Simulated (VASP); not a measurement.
# The band structure of LaSb

LaSb (space group Fm3̄m, No. 225); a = 6.490 Å. The bands below were taken from an r²SCAN calculation with spin–orbit coupling by VASP (a plane-wave cutoff of 350 eV and 6 × 6 × 6 k-points). Dots are the computed points. Zero is the Fermi level.

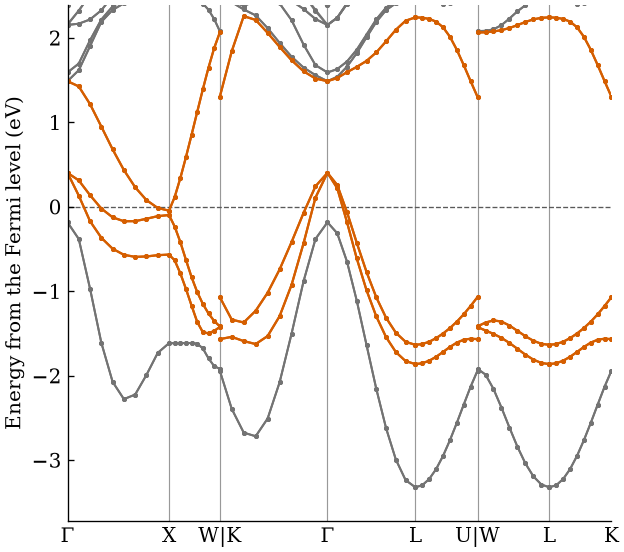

There is no gap: three bands pass through the Fermi level on the path, each holding both spins. The lowest of them runs from −1.86 eV at L to 0.40 eV at Γ. Another, higher up, runs from −1.63 eV at L to 0.40 eV at Γ.

Cost of the run (VASP, SCF and bands, r2SCAN, spin-orbit, LaSb, 2 atoms, k-mesh 6×6×6, cutoff 350 eV): 4.7 min of wall time on 4 MPI ranks of AMD EPYC 9R14 (Zen 4), shared host.
